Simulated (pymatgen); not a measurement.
# Which substance is it?

The powder pattern below belongs to one of these crystals of the rock salt type: AgBr (a = 5.78 Å), CaO (a = 4.81 Å), AgCl (a = 5.55 Å) or LiCl (a = 5.13 Å). It was simulated for Mo Kα₁ radiation (0.7093 Å). Which one?

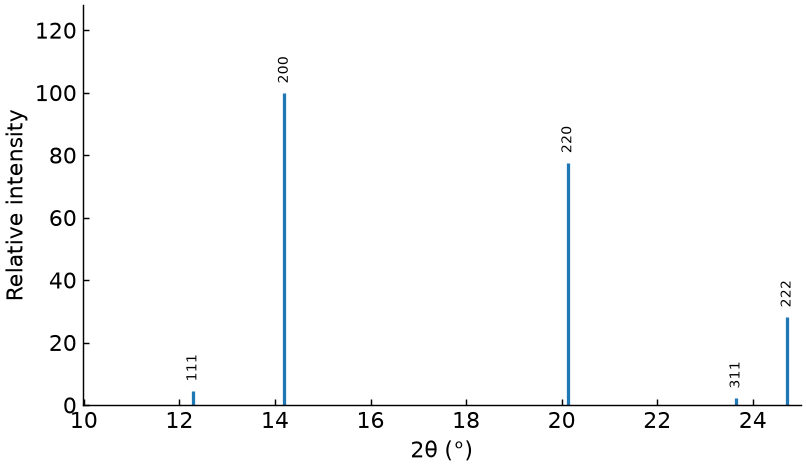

**Answer.** (220) stands at 2θ = 20.13°, so d = 0.7093 / (2 sin 10.065°) = 2.029 Å and a = d√8 = 5.74 Å. That is AgBr.

Run time: 1.7 s on 1 thread of Intel Xeon 6975P-C (Granite Rapids), shared host (pymatgen, X-ray powder pattern, AgBr).
